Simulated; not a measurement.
**Run report: VIr3, single-point calculation**

The run: single-point calculation of VIr3 (Pm-3m, 4 atoms in the cell). Method and program: DFT LDA, scalar-relativistic, plane waves, PAW, spin-polarised.

The structure derives from an entry of the Crystallography Open Database. Figures and captions count atoms from 1; the log counts them from 0 in places.

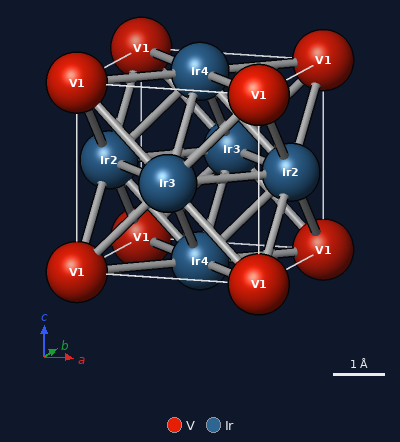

The structure (ball-and-stick view of the cell of the calculation, seen slightly off an axis; atoms are numbered from 1 in the order of the input). An atom can appear more than once, as a periodic image. Near neighbours in the periodic cell (some may lie outside the picture): V has 12 Ir at 2.70 Å; Ir has 8 Ir at 2.70 Å and 4 V at 2.70 Å.

### The input
```yaml
crystal:
  lattice:
    - [3.8120003824, 0.0, 0.0]
    - [0.0, 3.8120003824, 0.0]
    - [0.0, 0.0, 3.8120003824]
  atoms:
    - { symbol: V, position: [0.0, 0.0, 0.0], spin: 1.0 }
    - { symbol: Ir, position: [0.0, 0.5, 0.5] }
    - { symbol: Ir, position: [0.5, 0.0, 0.5] }
    - { symbol: Ir, position: [0.5, 0.5, 0.0] }
basis:
  ecutwfc: 420
  ecutrho_ratio: 4
kpoints:
  mp_grid: { grid: [10, 10, 10] }
hamiltonian:
  xc: lda
scf:
  occupations: { method: gaussian, width: 0.05 }
output:
  forces: true
  stress: true
  eigenvalues: true
  populations: true
magnetization:
  spin_polarized: true
```

Machine: 4 threads of Arm Neoverse V2, 24 GiB of memory available, shared host.

Launched with:
```bash
dft run input.yaml --threads 4 --pin off --max-ram 9216MiB --backend cpu --events-out ev --progress --plain --runs-dir out
```

### Log
```
Engine: dft, aarch64-unknown-linux-gnu
Pseudopotentials: kind: paw
Pseudopotential: V, paw, valence charge 13, recommended cutoff 420 eV (normal), V.paw
Pseudopotential: Ir, paw, valence charge 17, recommended cutoff 420 eV (normal), Ir.paw
Functional definition: SPW92
  exchange = slater_x
  correlation = pw_c
Crystal: 4 atoms, lattice volume = 55.393 Å³
Basis set: ecut = 420 eV, 1045 PW (Γ)
Bands: 39, of which v1, the nominal top of the filled ones, is band 32 counted from 1 (31 counted from 0)
Symmetry: 48 space group operations
Space group: Pm-3m (ITA 221), of the structure as read, at distance tolerance 3.8e-5 Å
Magnetic group: BNS 221.92 (UNI 1594), of the structure as read, at distance tolerance 3.8e-5 Å
k-points: 56 of 1000
Non-local potential: V, projectors of the file, l = 0: 3, l = 1: 2, l = 2: 3, l = 3: 1
Non-local potential: Ir, projectors of the file, l = 0: 3, l = 1: 2, l = 2: 2, l = 3: 1
PAW form: soft (Blöchl's): semilocal exchange-correlation on the pseudo side does not see the compensation charge
PAW frozen core: V, regenerated for the run's functional, and the local potential with it (the file was generated under x = pbe(κ = 0.804, μ = 0.2195149727645171), c = pbe(β = 0.06672455060314922))
PAW frozen core: Ir, regenerated for the run's functional, and the local potential with it (the file was generated under x = pbe(κ = 0.804, μ = 0.2195149727645171), c = pbe(β = 0.06672455060314922))
PAW one-centre angular grid: V, 590 points (default); XC on 64 Gauss nodes
PAW one-centre angular grid: Ir, 590 points (default); XC on 64 Gauss nodes
Initial density: superposition of atomic densities (chi_scale 0.1, normalization cell, long waves kept (reshape's long-wave potential 0.00 eV rms))
Starting moments: Σ|m| = 1 μB on 1 of 4 sites
Initial wavefunctions: pseudopotential atomic-orbital guess
Functional: x = slater, c = lda
SCF iter   1: F=—  HF=-37853.742223 eV  |F-HF|=—  |Δ(HF+E_count)|=         —  Δρ=5.57e-2 (↑5.57e-2 ↓4.45e-2)  dr2=2.96e0  dr2_m=5.88e-1  M=0.034 μB ∫|m|=0.095 μB  β_m=0.30  ethr=3.10e-3  ⟨swp⟩=4.8  Hψ=13403  notcnv=0
Mixer restart at iter 1: flushing history
preconditioner: auto → Kerker (q_TF=auto, 2.795 Å⁻¹)  [metal: Δε(μ)=0.003 eV  Ē_g=5.946 eV  σ=0.050 eV  W_gap=0.03  n_scr=18 (ndim 8)  ℏωp=28.2 eV  f_vac=0.000  D(μ)=2.04/eV (n_scr^D=18)]
spin=Collinear: Kerker preconditioning applied to the charge; magnetization (m = ρ↑ − ρ↓) channel mixes plain (no charge-response kernel on spin).
SCF iter   2: F=—  HF=-37852.952862 eV  |F-HF|=—  |Δ(HF+E_count)|=   7.89e-1  Δρ=3.58e-2 (↑3.58e-2 ↓3.33e-2)  dr2=1.52e0  dr2_m=2.83e-1  M=0.035 μB ∫|m|=0.103 μB  β_m=0.61  ethr=3.10e-3  ⟨swp⟩=2.0  Hψ=5898  notcnv=0  defer=150
SCF iter   3: F=—  HF=-37852.578669 eV  |F-HF|=—  |Δ(HF+E_count)|=   3.74e-1  Δρ=6.23e-3 (↑5.43e-3 ↓6.23e-3)  dr2=8.47e-2  dr2_m=6.22e-3  M=0.012 μB ∫|m|=0.047 μB  β_m=0.69  ethr=2.38e-3  ⟨swp⟩=2.1  Hψ=6823  notcnv=0  defer=150
SCF iter   4: F=—  HF=-37852.553242 eV  |F-HF|=—  |Δ(HF+E_count)|=   2.54e-2  Δρ=2.23e-3 (↑2.23e-3 ↓1.94e-3)  dr2=1.21e-2  dr2_m=3.23e-4  M=0.004 μB ∫|m|=0.020 μB  β_m=0.84  ethr=1.32e-4  ⟨swp⟩=2.1  Hψ=5970  notcnv=0  defer=148
SCF iter   5: F=—  HF=-37852.554311 eV  |F-HF|=—  |Δ(HF+E_count)|=   1.07e-3  Δρ=1.69e-3 (↑1.69e-3 ↓1.39e-3)  dr2=6.25e-3  dr2_m=1.30e-5  M=0.001 μB ∫|m|=0.005 μB  β_m=0.92  ethr=1.88e-5  ⟨swp⟩=2.0  Hψ=6779  notcnv=0  defer=152
SCF iter   6: F=—  HF=-37852.555333 eV  |F-HF|=—  |Δ(HF+E_count)|=   1.02e-3  Δρ=5.00e-4 (↑2.06e-4 ↓5.00e-4)  dr2=1.84e-4  dr2_m=3.52e-5  M=0.001 μB ∫|m|=0.004 μB  β_m=0.94  ethr=9.77e-6  ⟨swp⟩=2.0  Hψ=7124  notcnv=0  defer=150
SCF iter   7: F=—  HF=-37852.555438 eV  |F-HF|=—  |Δ(HF+E_count)|=   1.05e-4  Δρ=2.78e-4 (↑1.67e-4 ↓2.78e-4)  dr2=1.66e-4  dr2_m=1.77e-6  M=0.000 μB ∫|m|=0.001 μB  β_m=0.97  ethr=2.87e-7  ⟨swp⟩=2.2  Hψ=5761  notcnv=0  defer=150
SCF iter   8: F=—  HF=-37852.555449 eV  |F-HF|=—  |Δ(HF+E_count)|=   1.08e-5  Δρ=3.07e-5 (↑1.80e-5 ↓3.07e-5)  dr2=1.05e-6  dr2_m=8.48e-8  M=0.000 μB ∫|m|=0.000 μB  β_m=0.99  ethr=2.59e-7  ⟨swp⟩=2.0  Hψ=5719  notcnv=0  defer=150
SCF iter   9: F=—  HF=-37852.555449 eV  |F-HF|=—  |Δ(HF+E_count)|=   2.52e-7  Δρ=1.37e-5 (↑9.26e-6 ↓1.37e-5)  dr2=4.01e-7  dr2_m=2.97e-9  M=-0.000 μB ∫|m|=0.000 μB  β_m=0.99  ethr=1.64e-9  ⟨swp⟩=2.0  Hψ=7574  notcnv=0  defer=150
SCF iter  10: F=—  HF=-37852.555449 eV  |F-HF|=—  |Δ(HF+E_count)|=   2.10e-8  Δρ=1.52e-6 (↑1.52e-6 ↓1.20e-6)  dr2=1.98e-9  dr2_m=4.26e-10  M=-0.000 μB ∫|m|=0.000 μB  β_m=1.00  ethr=6.27e-10  ⟨swp⟩=2.0  Hψ=5519  notcnv=0  defer=150
SCF iter  11: F=-37852.555449 eV  HF=-37852.555449 eV  |F-HF|=8.23e-9  |Δ(HF+E_count)|=  7.28e-11  Δρ=1.69e-6 (↑1.69e-6 ↓1.41e-6)  dr2=8.75e-9  dr2_m=1.15e-11  M=-0.000 μB ∫|m|=0.000 μB  ethr=3.10e-12  ⟨swp⟩=5.8  Hψ=12777  notcnv=0
SCF 1 converged in 11 iterations: F = -37852.555449 eV  dr2 = 8.75e-9
  greatest PAW one-centre occupation: 1.000 electrons in one spin orbital (limit 2), on the Ir atom at site 2 (counted from 0), in its partial waves of l = 0
```

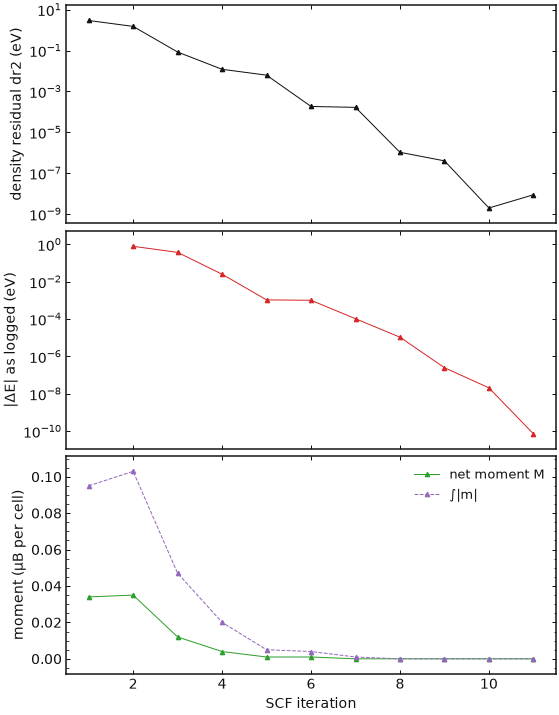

Convergence of the self-consistent field: density residual dr2, size of the energy change and magnetic moment against the SCF iteration. The residual comes down, with one marked jump up, by a factor of about 4, at step 11. The net moment stays at 0.0 μB per cell, and ∫|m| falls to zero.

```
WARN: the starting moments were not kept: the SCF closed with an absolute magnetisation of 7.8e-6 μB, where they sum to 1 μB in size (1 site). That is at most 0.1 of that sum. Measured as dr2_m measures the in/out step, that magnetisation stands 2.2e-11 eV from none, at or under the dr2_threshold of 1.0e-7 eV: it is no larger than a step whose dr2_m would equal this threshold. The system may hold no moment; this SCF shows only that its start led to no more than that. To try another start: raise the starting moments (crystal.atoms[].spin, magnetization.per_species, magnetization.initial_magnetization, or on a non-collinear deck that types none of these the spinor_matrix: blocks that start its atoms; where the total moment is fixed, keep their sum and leave initial_magnetization as it is; typed ones take the place of any that the run laid by itself, positive ones on a crystal's lanthanoids without a Hubbard term where scf.initial_density.shell_occupations: [] is typed) or, if the notice of its spin-set hold's release reads "site moments contracting" or "site moments show no strong build", lengthen the hold (scf.mixing.spin_hold: { on: { confirm: 4 } }). Each may lead to a state that holds a moment. A second SCF, from the converged charge density, with the starting moments and any scf.initial_density.shell_occupations laid on it anew, would have followed, and was not run: the deck does not ask for one (magnetization.retry_lost_moments is false, the default). To let it run, set magnetization.retry_lost_moments: true and run the deck again, where that key's refused combinations let it; where memory then withholds it, that run's warning says so.
SCF converged after 11 iterations
Magnetization: -0.0000 μB (32.0000 up, 32.0000 down)
Absolute magnetization: 0.0000 μB (∫|ρ↑−ρ↓|, with the PAW one-centre terms)
Spin contamination: 0.0000 ħ² per cell (⟨S²⟩ above its minimum at these occupations)
Per-site moments (μB) at R_I (Å): [(-4.736438447383727e-6, 1.1118901696158103), (8.574186934552635e-7, 1.1118901696158103), (8.574186933964759e-7, 1.1118901696158103), (8.574186935544866e-7, 1.1118901696158103)]
Free energy (F): -37852.555449 eV
Harris-Foulkes:  -37852.555449 eV  (|F-HF|=8.23e-9)
Internal energy: -37852.552946 eV  (E = F + TS)
E sigma→0 (E₀):  -37852.554198 eV
Entropy (-TS):   -0.002503 eV (-0.626 meV/atom)
Fermi energy:    23.449003 eV
--- Per-component energies (eV) ---
  E_band       = -423.078673
  E_kinetic    = 2205.765981
  E_local      = -4127.459785  (includes V_loc(G=0)·N_el)
  E_nonlocal   = 195.905355
  E_hartree    = 1640.016223
  E_xc         = -930.163698
  E_vxc        = -1066.570611  (∫ρ·V_xc dr)
  E_paw        = -27919.718993  (= ΣΔE_a)
  E_vpaw       = -910.752536  (= ΣTr[D̂ρ^β])
  E_aug_tail   = 0.000373  (compensation charges beyond the density's cutoff)
  E_ewald      = -8918.479358
  E_core_change = 1.580956  (= ΣΔE_core)
  E_smearing   = -0.002503  (= −TS)
  E_closure    = 0.000000  (closes the sum)
  Σ components = -37852.555449   (vs F -37852.555449, Δ=0.00e0)
--- Forces (eV/Å), atoms counted from 1 ---
  atom   1  V     -0.00000000    -0.00000000     0.00000000
  atom   2  Ir     0.00000000    -0.00000000     0.00000000
  atom   3  Ir     0.00000000    -0.00000000     0.00000000
  atom   4  Ir     0.00000000     0.00000000     0.00000000
  max |Σ_I F_I| component: 6.61e-29 eV/Å
--- Stress (GPa, compression-positive) ---
      -10.805089       0.000000       0.000000
        0.000000     -10.805089       0.000000
       -0.000000       0.000000     -10.805089
  P = ⅓ Tr σ = -10.8051 GPa (-108.051 kbar)
--- Band table (eV; the first three rows and the last of 112) ---
  k-point 0 ↑: bands = ["-69.1676", "-69.0950", "-69.0950", "-40.7993", "-26.2367", "-26.2367", "-26.2367", "-25.8700", "-25.8700", "-25.8700", "-25.6656", "-25.6656", "-25.6656", "-14.9443", "-14.9443", "-14.9443", "13.2117", "16.0349", "16.6443", "16.6443", "16.9351", "16.9351", "16.9351", "20.6507", "20.6507", "20.6507", "23.0806", "23.0806", "24.7558", "25.2353", "25.2353", "25.3690", "25.3690", "25.3690", "25.7408", "25.7408", "25.7408", "25.7678", "25.7678"]
  k-point 1 ↑: bands = ["-69.1660", "-69.0966", "-69.0950", "-40.7994", "-26.2287", "-26.2287", "-26.2235", "-25.8724", "-25.8724", "-25.8708", "-25.6804", "-25.6714", "-25.6714", "-14.9469", "-14.9450", "-14.9450", "13.3574", "16.1350", "16.6992", "16.7704", "16.9913", "17.0321", "17.0321", "20.5469", "20.7079", "20.7079", "22.9396", "23.1140", "24.2006", "24.2006", "24.5840", "25.0213", "25.1629", "25.2217", "25.3695", "25.4246", "25.4246", "25.7681", "27.1140"]
  k-point 2 ↑: bands = ["-69.1615", "-69.1011", "-69.0950", "-40.7995", "-26.2063", "-26.2063", "-26.1851", "-25.8800", "-25.8800", "-25.8728", "-25.7231", "-25.6868", "-25.6868", "-14.9537", "-14.9468", "-14.9468", "13.7807", "16.4156", "16.8436", "17.1338", "17.1534", "17.3202", "17.3202", "20.2630", "20.8589", "20.8589", "22.5347", "22.9115", "22.9115", "23.2029", "23.7967", "24.0642", "24.7418", "24.9106", "24.9106", "24.9987", "25.3709", "25.7688", "28.5991"]
  k-point 55 ↓: bands = ["-69.1190", "-69.1190", "-69.1190", "-40.7980", "-26.4322", "-26.1727", "-26.1727", "-26.1727", "-25.6998", "-25.6998", "-25.6742", "-25.6742", "-25.6742", "-14.9494", "-14.9494", "-14.9494", "16.1493", "16.1493", "16.1493", "16.5733", "19.7134", "19.7134", "19.7134", "20.5550", "20.5550", "20.5550", "21.2498", "21.2498", "23.1025", "23.2744", "23.2744", "23.2744", "24.7732", "24.7732", "24.7732", "25.2659", "25.2659", "25.2659", "25.2917"]
--- Löwdin populations: 4 sites ---
  site symbol       q [e]    m [muB]
     0      V     12.7746    -0.0000
     1     Ir     16.8276     0.0000
     2     Ir     16.8276     0.0000
     3     Ir     16.8276     0.0000
  spilling = 0.011602 (of n_electrons = 64.000000)
```

### File populations.tsv
```
# site	symbol	l	j	q_up	q_dn
# orbitals = lowdin
# n_electrons = 64.000000
# spilling = 0.011602
0	V	0_3S	-	0.995750	0.995750
0	V	0_4S	-	0.431297	0.431297
0	V	1_3P	-	2.997992	2.997992
0	V	2_3D	-	1.962234	1.962240
1	Ir	0_5S	-	0.992437	0.992437
1	Ir	0_6S	-	0.489792	0.489792
1	Ir	1_5P	-	2.997590	2.997590
1	Ir	2_5D	-	3.933999	3.933998
2	Ir	0_5S	-	0.992437	0.992437
2	Ir	0_6S	-	0.489792	0.489792
2	Ir	1_5P	-	2.997590	2.997590
2	Ir	2_5D	-	3.933999	3.933998
3	Ir	0_5S	-	0.992437	0.992437
3	Ir	0_6S	-	0.489792	0.489792
3	Ir	1_5P	-	2.997590	2.997590
3	Ir	2_5D	-	3.933999	3.933998
```

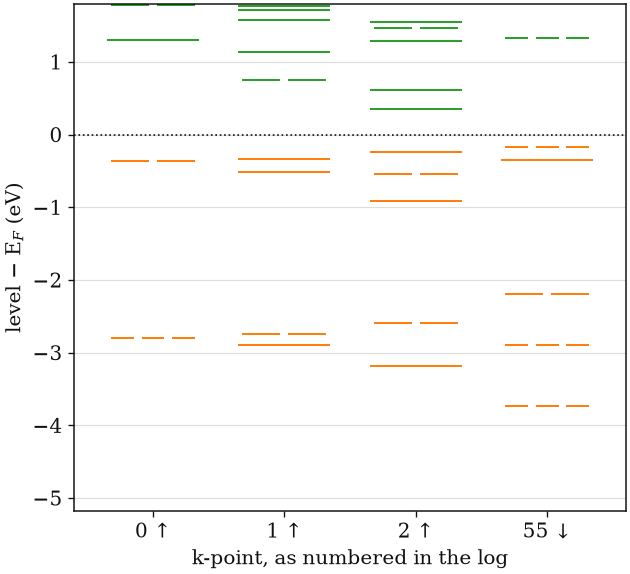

Kohn–Sham levels near the Fermi level (dotted) at the few k-points that the log prints; levels within 0.02 eV of each other stand side by side. The system is metallic on the full mesh.

### Results in brief

```csv
quantity,value
outcome,converged
space group (tolerance 0.01 Å),Pm-3m (221)
electrons treated,64
free energy,−37852.5554 eV
Fermi energy,23.449 eV
gap on the k-point mesh,none (metallic)
net moment of the cell,0.00 μB
integrated absolute moment,0.00 μB
pressure,−10.81 GPa
largest force (length of the vector),under 0.001 eV/Å
wall time,5 s (CPU time 17 s)
peak memory,0.51 GiB
```

### Notes

Warnings of the run: some starting moments were not kept. Spin–orbit coupling is left out, which matters for Ir. The cell is under a tension of 10.8 GPa at this level, so it is not at its equilibrium volume.
